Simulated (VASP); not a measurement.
# LaCo3CuNi: convergence with the SCF solver and SCF threshold, part 4 of 5

A convergence test on LaCo3CuNi: the SCF solver and SCF threshold. The series runs use PBE, on a cell relaxed with PBE. The cell is invented: it takes the structure of a Materials Project entry for LaCuNi4 (space group 187 there), with some of its atoms replaced by other elements, volume scaled by an estimate. It may not be a known or stable phase.

VASP 6.6.1; PBE, spin-polarised from a ferromagnetic start; plane waves and PAW (La, Cu, Ni, Co); invented cell.

Still holding for the runs below: The magnetic state follows from one typed start and may not be the lowest. The k-mesh is coarse for a metal.

So far. Step 7 (SCF solver: ALGO = All): Against the first of the series the energy stays within 0.01 meV an atom; the pressure moves by -0.02 GPa, after 46 cycles in 63 s. Step 9 (SCF solver: AMIX = 0.1, BMIX = 0.01): Against the first of the series the energy stays within 0.01 meV an atom; the pressure moves by -0.21 GPa, after 23 cycles in 38 s. The relaxed cell has a = 4.984, c = 4.079 Å (conventional setting).

**10. SCF solver: AMIX = 0.8**

Input file INCAR:

```
SYSTEM = LaCo3CuNi
PREC = Accurate
ENCUT = 400
EDIFF = 1E-06
NELM = 100
ISMEAR = -1
SIGMA = 0.05
LREAL = .FALSE.
ALGO = Normal
GGA = PE
ISPIN = 2
MAGMOM = 0 0.6 1 2 2 2
LMAXMIX = 6
LORBIT = 11
LWAVE = .FALSE.
LCHARG = .FALSE.
KPAR = 2
ISIF = 2
AMIX = 0.8
```

Input file POSCAR:

```
LaCo3CuNi
1.0
    4.9842140932     -0.0000000023      0.0000000000
   -2.4921065505      4.3164554147      0.0000000000
    0.0000000000      0.0000000000      4.0789452858
La Cu Ni Co
1 1 1 3
Direct
    0.6666666700      0.3333333300      0.0000000000
    0.0000000000      0.0000000000      0.0000000000
    0.3333333300      0.6666666700      0.0000000000
    0.6636453550      0.8318226725      0.5000000000
    0.1681773275      0.8318226725      0.5000000000
    0.1681773275      0.3363546450      0.5000000000
```

Input file KPOINTS:

```
Automatic mesh
0
Gamma
5 5 5
0 0 0
```

Potentials, in the order of the species: La, Cu, Ni and Co (PBE family, release 64).

Run with:

```
> mpirun -np 2 vasp_std
```

What it wrote:

```text
[... set-up lines as in an earlier step ...]
 entering main loop
       N       E                     dE             d eps       ncg     rms          rms(c)
[... 5 cycles as in an earlier step ...]
DAV:   6    -0.148997765541E+03   -0.10379E+03   -0.11517E+03  4106   0.555E+02    0.135E+02
DAV:   7    -0.566454709814E+02    0.92352E+02   -0.37921E+02  3804   0.280E+02    0.329E+01
DAV:   8    -0.359504217959E+02    0.20695E+02   -0.10146E+02  2986   0.135E+02    0.116E+01
DAV:   9    -0.370175619577E+02   -0.10671E+01   -0.19898E+01  4010   0.430E+01    0.829E+00
[...]
DAV:  23    -0.357014894540E+02    0.83603E-05   -0.18046E-05  4113   0.443E-02    0.396E-02
DAV:  24    -0.357014880147E+02    0.14393E-05   -0.62620E-06  3216   0.288E-02    0.287E-02
DAV:  25    -0.357014873499E+02    0.66480E-06   -0.13760E-06  1902   0.129E-02
   1 F= -.35701487E+02 E0= -.35672534E+02  d E =-.579065E-01  mag=     3.8832
```

Wall time 44 s (2 MPI ranks of Intel Xeon 6975P-C (Granite Rapids), shared host); peak memory 0.51 GiB; 86 s of CPU time.

OUTCAR, selected parts (step 10):

```text
  Total        0.1795698      0.1795698      0.1501209      0.0000000      0.0000000     -0.0000000
  in kB        3.2784766      3.2784757      2.7408167      0.0000004      0.0000000     -0.0000000
  external PRESSURE =       3.0992563 kB  Pullay stress =       0.0000000 kB

 POSITION                                       TOTAL-FORCE (eV/Angst)
 -----------------------------------------------------------------------------------
      2.49211      1.43882      0.00000        -0.000000      0.000000     -0.000000
      0.00000      0.00000      0.00000        -0.000000     -0.000000     -0.000000
      0.00000      2.87764      0.00000        -0.000000      0.000000     -0.000000
      1.23476      3.59053      2.03947         0.003446      0.001989     -0.000000
     -1.23476      3.59053      2.03947        -0.003446      0.001989     -0.000000
      0.00000      1.45186      2.03947        -0.000000     -0.003979      0.000000
 -----------------------------------------------------------------------------------
    total drift:                               -0.000020      0.000013      0.000000

  FREE ENERGIE OF THE ION-ELECTRON SYSTEM (eV)
  ---------------------------------------------------
  free  energy   TOTEN  =       -35.7014873499 eV

  energy  without entropy=      -35.6435808290  energy(sigma->0) =      -35.67253409

 magnetization (x)
# of ion       s       p       d       f       tot
--------------------------------------------------
    1       -0.007  -0.017  -0.135  -0.027  -0.186
    2       -0.012  -0.040   0.043   0.000  -0.009
    3       -0.014  -0.046   0.334   0.000   0.273
    4       -0.004  -0.025   1.406   0.000   1.378
    5       -0.004  -0.025   1.406   0.000   1.378
    6       -0.004  -0.025   1.406   0.000   1.378
--------------------------------------------------
tot         -0.045  -0.177   4.460  -0.027   4.211

[... 2 parts as in an earlier step ...]

[... 1 further part left out ...]
[key lines of the parts left out:]
E-fermi :   9.1289
```

Against the first of the series the energy stays within 0.01 meV an atom; the pressure moves by +0.28 GPa, after 25 cycles in 44 s.

**11. The SCF solver series as a table**

This step: convergence of PBE results with the solver; plane waves and PAW; invented cell (VASP 6.6.1).

This step runs nothing: it gathers the runs above.

Differences are taken from the run with ALGO = Normal. Results of the series, by row:

```
                setting         status  energy less the reference (meV/atom)  pressure (GPa)  largest force difference (meV/Å)  moment (μB)  SCF cycles  wall time (s)
          ALGO = Normal      converged                                     0         0.03439                                 0        3.884          21             36
            ALGO = Fast      converged                              0.005427          0.4056                              1.34        3.895          79            118
        ALGO = VeryFast  not_converged                                     -               -                                 -        2.044           -            180
             ALGO = All      converged                               5.00e-4         0.01003                             0.368        3.884          46             63
          ALGO = Damped  not_converged                                     -               -                                 -       0.3845           -             91
AMIX = 0.1, BMIX = 0.01      converged                               1.12e-4         -0.1759                             0.031        3.884          23             38
             AMIX = 0.8      converged                             -0.001267          0.3099                             0.161        3.882          25             44
   IMIX = 1, AMIX = 0.2  not_converged                                     -               -                                 -        1.401           -            144
```

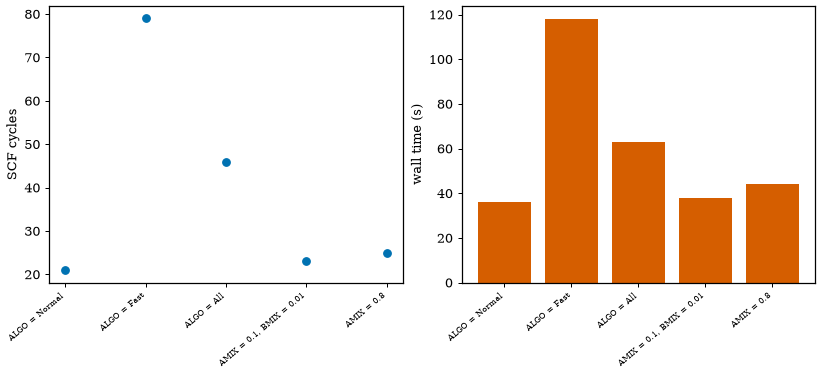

The SCF cycles and the wall time by setting.

**12. SCF threshold: EDIFF = 0.01**

This step: PBE, spin-polarised from a ferromagnetic start; plane waves and PAW (La, Cu, Ni, Co); invented cell (VASP 6.6.1).

EDIFF stops the electronic loop; forces need it tighter than energies do.

INCAR, as its differences from that of step 10:

```diff
@@ -3,3 +3,3 @@
 ENCUT = 400
-EDIFF = 1E-06
+EDIFF = 0.01
 NELM = 100
@@ -18,2 +18 @@
 ISIF = 2
-AMIX = 0.8
```

POSCAR is that of step 10.

KPOINTS is that of step 10.

Run with:

```
> mpirun -np 2 vasp_std
```

What it wrote:

```text
[... set-up lines as in an earlier step ...]
 entering main loop
       N       E                     dE             d eps       ncg     rms          rms(c)
[... 12 cycles as in an earlier step ...]
DAV:  13    -0.357016847506E+02    0.96670E-02   -0.71828E-02  3560   0.281E+00
   1 F= -.35701685E+02 E0= -.35672792E+02  d E =-.577859E-01  mag=     3.8678
```

The job ended after 22 s (2 MPI ranks; peak memory 0.5 GiB; 42 s of CPU time).

From OUTCAR (step 12):

```text
   NELECT =      59.0000    total number of electrons

 E-fermi :   9.1481

 spin component 1
 k-point     1 :       0.0000    0.0000    0.0000
  band No.  band energies     occupation
    ...
     26       8.0019      1.00000
     27       8.0079      1.00000
     28       8.4715      1.00000
     29       8.4715      1.00000
     30       8.9701      0.97234
     31       9.2781      0.06919
     32      10.2806      0.00000
     33      10.2981      0.00000
     34      10.2981      0.00000
     35      11.0750      0.00000
    ...

 k-point     2 :       0.2000    0.0000    0.0000
  band No.  band energies     occupation
    ...
     27       7.9559      1.00000
     28       8.0402      1.00000
     29       8.4826      1.00000
     30       8.5432      0.99999
     31       8.5880      0.99999
     32      10.3029      0.00000
     33      10.4263      0.00000
     34      10.4935      0.00000
     35      11.4620      0.00000
     36      11.6671      0.00000
    ...

  Total       -1.1874434     -1.1874431     -0.5900749     -0.0000001      0.0000000     -0.0000000
  in kB      -21.6796202    -21.6796141    -10.7732289     -0.0000025      0.0000000     -0.0000000
  external PRESSURE =     -18.0441544 kB  Pullay stress =       0.0000000 kB

 POSITION                                       TOTAL-FORCE (eV/Angst)
 -----------------------------------------------------------------------------------
      2.49211      1.43882      0.00000         0.000000      0.000000      0.000000
      0.00000      0.00000      0.00000         0.000000      0.000000      0.000000
      0.00000      2.87764      0.00000         0.000000      0.000000      0.000000
      1.23476      3.59053      2.03947        -0.003745     -0.002162      0.000000
     -1.23476      3.59053      2.03947         0.003745     -0.002162      0.000000
      0.00000      1.45186      2.03947         0.000000      0.004325     -0.000000
 -----------------------------------------------------------------------------------
    total drift:                               -0.000030      0.000018      0.000000

  FREE ENERGIE OF THE ION-ELECTRON SYSTEM (eV)
  ---------------------------------------------------
  free  energy   TOTEN  =       -35.7016847506 eV

  energy  without entropy=      -35.6438988488  energy(sigma->0) =      -35.67279180

 magnetization (x)
# of ion       s       p       d       f       tot
--------------------------------------------------
    1       -0.008  -0.016  -0.134  -0.028  -0.186
    2       -0.012  -0.039   0.043   0.000  -0.009
    3       -0.014  -0.046   0.323   0.000   0.262
    4       -0.004  -0.025   1.409   0.000   1.380
    5       -0.004  -0.025   1.409   0.000   1.380
    6       -0.004  -0.025   1.409   0.000   1.380
--------------------------------------------------
tot         -0.046  -0.176   4.459  -0.028   4.209

[... 8 parts as in an earlier step ...]

[... 14 further parts left out ...]
```

Numbers from this step:

```yaml
scf_cycles: 13
fermi_energy: 9.148 eV
pressure: -1.804 GPa
moment_of_the_cell_from_the_last_line_of_the_log: 3.868 μB
```

The series starts at -5.9455 eV an atom and -1.80 GPa, after 13 cycles in 22 s.

**13. SCF threshold: EDIFF = 0.001**

INCAR, as its differences from that of step 12:

```diff
@@ -3,3 +3,3 @@
 ENCUT = 400
-EDIFF = 0.01
+EDIFF = 0.001
 NELM = 100
```

POSCAR is that of step 12.

KPOINTS is that of step 12.

Run with:

```
> mpirun -np 2 vasp_std
```

What it wrote:

```text
[... set-up lines as in an earlier step ...]
 entering main loop
       N       E                     dE             d eps       ncg     rms          rms(c)
[... 13 cycles as in an earlier step ...]
DAV:  14    -0.357017224131E+02    0.84701E-03   -0.12389E-02  3201   0.205E+00    0.335E-01
DAV:  15    -0.357012990084E+02    0.42340E-03   -0.46382E-03  2664   0.120E+00
   1 F= -.35701299E+02 E0= -.35672322E+02  d E =-.579539E-01  mag=     3.8786
```

Wall time 24 s (2 MPI ranks); peak memory 0.49 GiB.

From OUTCAR (step 13):

```text
  Total        0.2541191      0.2541190      0.3168624      0.0000000     -0.0000000      0.0000000
  in kB        4.6395518      4.6395505      5.7850818      0.0000005     -0.0000000      0.0000000
  external PRESSURE =       5.0213947 kB  Pullay stress =       0.0000000 kB

 POSITION                                       TOTAL-FORCE (eV/Angst)
 -----------------------------------------------------------------------------------
      2.49211      1.43882      0.00000        -0.000000      0.000000      0.000000
      0.00000      0.00000      0.00000        -0.000000      0.000000      0.000000
      0.00000      2.87764      0.00000        -0.000000      0.000000      0.000000
      1.23476      3.59053      2.03947         0.000694      0.000400     -0.000000
     -1.23476      3.59053      2.03947        -0.000694      0.000400     -0.000000
      0.00000      1.45186      2.03947        -0.000000     -0.000801      0.000000
 -----------------------------------------------------------------------------------
    total drift:                               -0.000021      0.000014      0.000000

  FREE ENERGIE OF THE ION-ELECTRON SYSTEM (eV)
  ---------------------------------------------------
  free  energy   TOTEN  =       -35.7012990084 eV

  energy  without entropy=      -35.6433450794  energy(sigma->0) =      -35.67232204

 magnetization (x)
# of ion       s       p       d       f       tot
--------------------------------------------------
    1       -0.007  -0.017  -0.136  -0.027  -0.187
    2       -0.012  -0.040   0.043   0.000  -0.008
    3       -0.014  -0.046   0.332   0.000   0.271
    4       -0.004  -0.025   1.408   0.000   1.379
    5       -0.004  -0.025   1.408   0.000   1.379
    6       -0.004  -0.025   1.408   0.000   1.379
--------------------------------------------------
tot         -0.045  -0.177   4.463  -0.027   4.213

[... 2 parts as in an earlier step ...]

[... 1 further part left out ...]
[key lines of the parts left out:]
E-fermi :   9.1289
```

Against the run before the energy moves by +0.08 meV an atom and the pressure by +2.31 GPa, after 15 cycles in 24 s.

**14. SCF threshold: EDIFF = 1E-04**

INCAR, as its differences from that of step 13:

```diff
@@ -3,3 +3,3 @@
 ENCUT = 400
-EDIFF = 0.001
+EDIFF = 1E-04
 NELM = 100
```

POSCAR is that of step 13.

KPOINTS is that of step 13.

Run with:

```
> mpirun -np 2 vasp_std
```

What it wrote:

```text
[... set-up lines as in an earlier step ...]
 entering main loop
       N       E                     dE             d eps       ncg     rms          rms(c)
[... 15 cycles as in an earlier step ...]
DAV:  16    -0.357014893046E+02   -0.12091E-03   -0.16104E-03  3615   0.515E-01    0.113E-01
DAV:  17    -0.357015329774E+02   -0.43673E-04   -0.41059E-04  2377   0.315E-01
   1 F= -.35701533E+02 E0= -.35672595E+02  d E =-.578765E-01  mag=     3.8817
```

It took 27 s on 2 MPI ranks; peak memory 0.5 GiB.

Parts of OUTCAR (step 14):

```text
  Total        0.4265706      0.4265705      0.3736769      0.0000000      0.0000000     -0.0000000
  in kB        7.7880677      7.7880655      6.8223658      0.0000009      0.0000000     -0.0000000
  external PRESSURE =       7.4661663 kB  Pullay stress =       0.0000000 kB

 POSITION                                       TOTAL-FORCE (eV/Angst)
 -----------------------------------------------------------------------------------
      2.49211      1.43882      0.00000         0.000000     -0.000000      0.000000
      0.00000      0.00000      0.00000         0.000000     -0.000000      0.000000
      0.00000      2.87764      0.00000         0.000000     -0.000000      0.000000
      1.23476      3.59053      2.03947         0.004698      0.002712     -0.000000
     -1.23476      3.59053      2.03947        -0.004698      0.002712     -0.000000
      0.00000      1.45186      2.03947        -0.000000     -0.005424      0.000000
 -----------------------------------------------------------------------------------
    total drift:                               -0.000020      0.000013      0.000000

  FREE ENERGIE OF THE ION-ELECTRON SYSTEM (eV)
  ---------------------------------------------------
  free  energy   TOTEN  =       -35.7015329774 eV

  energy  without entropy=      -35.6436564787  energy(sigma->0) =      -35.67259473

 magnetization (x)
# of ion       s       p       d       f       tot
--------------------------------------------------
    1       -0.007  -0.017  -0.135  -0.027  -0.185
    2       -0.012  -0.040   0.043   0.000  -0.009
    3       -0.014  -0.046   0.333   0.000   0.273
    4       -0.004  -0.025   1.405   0.000   1.377
    5       -0.004  -0.025   1.405   0.000   1.377
    6       -0.004  -0.025   1.405   0.000   1.377
--------------------------------------------------
tot         -0.045  -0.177   4.457  -0.027   4.209

[... 2 parts as in an earlier step ...]

[... 1 further part left out ...]
[key lines of the parts left out:]
E-fermi :   9.1286
```

Against the run before the energy moves by -0.05 meV an atom and the pressure by +0.24 GPa, after 17 cycles in 27 s.

**15. SCF threshold: EDIFF = 1E-05**

INCAR, as its differences from that of step 14:

```diff
@@ -3,3 +3,3 @@
 ENCUT = 400
-EDIFF = 1E-04
+EDIFF = 1E-05
 NELM = 100
```

POSCAR is that of step 14.

KPOINTS is that of step 14.

Run with:

```
> mpirun -np 2 vasp_std
```

What it wrote:

```text
[... set-up lines as in an earlier step ...]
 entering main loop
       N       E                     dE             d eps       ncg     rms          rms(c)
[... 17 cycles as in an earlier step ...]
DAV:  18    -0.357014953474E+02    0.49177E-04   -0.12374E-04  3871   0.179E-01    0.281E-02
DAV:  19    -0.357014890053E+02    0.63422E-05   -0.28529E-05  2377   0.480E-02
   1 F= -.35701489E+02 E0= -.35672534E+02  d E =-.579103E-01  mag=     3.8837
```

Elapsed: 33 s, on 2 MPI ranks; peak memory 0.49 GiB.

Parts of OUTCAR (step 15):

```text
  Total        0.0653692      0.0653692      0.0277602      0.0000000     -0.0000000      0.0000000
  in kB        1.1934709      1.1934706      0.5068283      0.0000001     -0.0000000      0.0000000
  external PRESSURE =       0.9645899 kB  Pullay stress =       0.0000000 kB

 POSITION                                       TOTAL-FORCE (eV/Angst)
 -----------------------------------------------------------------------------------
      2.49211      1.43882      0.00000        -0.000000     -0.000000     -0.000000
      0.00000      0.00000      0.00000        -0.000000      0.000000     -0.000000
      0.00000      2.87764      0.00000        -0.000000      0.000000     -0.000000
      1.23476      3.59053      2.03947         0.003710      0.002142     -0.000000
     -1.23476      3.59053      2.03947        -0.003710      0.002142     -0.000000
      0.00000      1.45186      2.03947        -0.000000     -0.004283      0.000000
 -----------------------------------------------------------------------------------
    total drift:                               -0.000020      0.000013      0.000000

  FREE ENERGIE OF THE ION-ELECTRON SYSTEM (eV)
  ---------------------------------------------------
  free  energy   TOTEN  =       -35.7014890053 eV

  energy  without entropy=      -35.6435786568  energy(sigma->0) =      -35.67253383

 magnetization (x)
# of ion       s       p       d       f       tot
--------------------------------------------------
    1       -0.007  -0.017  -0.135  -0.027  -0.186
    2       -0.012  -0.040   0.043   0.000  -0.009
    3       -0.014  -0.046   0.334   0.000   0.273
    4       -0.004  -0.025   1.406   0.000   1.378
    5       -0.004  -0.025   1.406   0.000   1.378
    6       -0.004  -0.025   1.406   0.000   1.378
--------------------------------------------------
tot         -0.045  -0.177   4.460  -0.027   4.212

[... 2 parts as in an earlier step ...]

[... 1 further part left out ...]
[key lines of the parts left out:]
E-fermi :   9.1293
```

Against the run before the energy moves by +0.01 meV an atom and the pressure by -0.65 GPa, after 19 cycles in 33 s.

**16. SCF threshold: EDIFF = 1E-06**

INCAR, as its differences from that of step 15:

```diff
@@ -3,3 +3,3 @@
 ENCUT = 400
-EDIFF = 1E-05
+EDIFF = 1E-06
 NELM = 100
```

POSCAR is that of step 15.

KPOINTS is that of step 15.

Run with:

```
> mpirun -np 2 vasp_std
```

What it wrote:

```text
[... set-up lines as in an earlier step ...]
 entering main loop
       N       E                     dE             d eps       ncg     rms          rms(c)
[... 21 cycles as in an earlier step ...]
   1 F= -.35701487E+02 E0= -.35672526E+02  d E =-.579210E-01  mag=     3.8840
```

Elapsed: 36 s, on 2 MPI ranks; peak memory 0.51 GiB.

Parts of OUTCAR (step 16):

```text
[... 7 parts as in an earlier step ...]

[... 1 further part left out ...]
[key lines of the parts left out:]
E-fermi :   9.1295
```

Against the run before the energy stays within 0.01 meV an atom; the pressure moves by -0.06 GPa, after 21 cycles in 36 s.

(Continued in part 5 of 5.)

[Lines on the potential files, build, host, timing and source positions are cut from VASP's logs without a mark.]

[Logs are printed without paths, hosts, clocks, repeated set-up lines and the standing remarks that a program may print on its own settings, such as how far it seeks lower states.]

[Hosts, paths, dates, database ids (printed as entryN), source tags and the programs' standing remarks are cut or masked in the printed files.]

[A measured line is paired with the nearest computed mode of its activity, which favours agreement.]

[In band tables of VASP the shares of atoms and orbitals are scaled to a sum of 1 inside the atoms' spheres.]
